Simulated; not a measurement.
# Si on the Sb site in SrMg₂Sb₂: how the atoms around it move

Si on the Sb site in SrMg₂Sb₂, a crystal with space group P3̄m1: neutral, in a supercell of 40 atoms whose total spin moment was set to 1 μB. The atoms were relaxed with PBEsol.

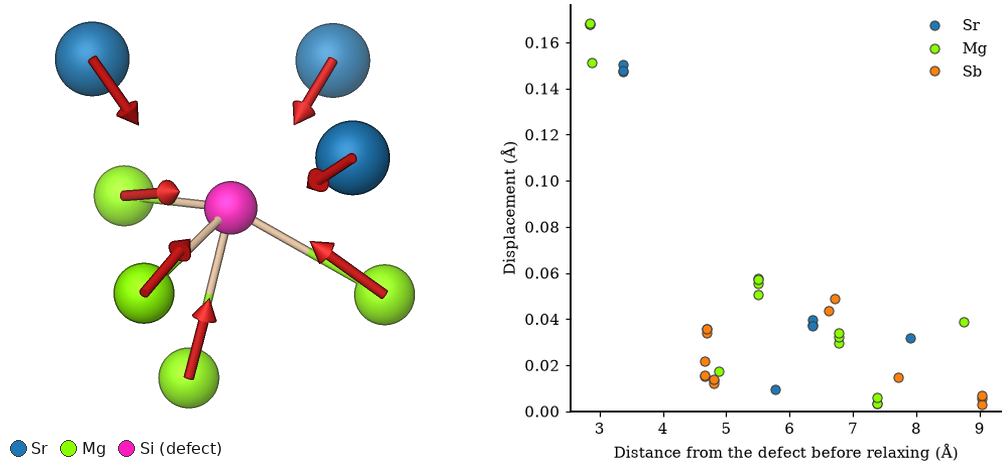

Left: the surroundings of the defect before relaxing, with arrows 9 times as long as the displacements. Right: how far each other atom moves.

The nearest neighbours of the Si atom are four Mg. Their distance from it shrinks from 2.86 to 2.70 Å on average. The largest displacement of another atom is 0.17 Å; beyond 4.7 Å, half the shortest distance between a defect and its periodic image, no atom moves by more than 0.06 Å.

Cost of the run (relaxation of atoms, PBEsol, spin-polarised, Sr8Mg16SiSb15, 40 atoms, k-mesh 1×1×1, cutoff 420 eV): 3 min of wall time on 4 threads of Arm Neoverse V1, shared host.
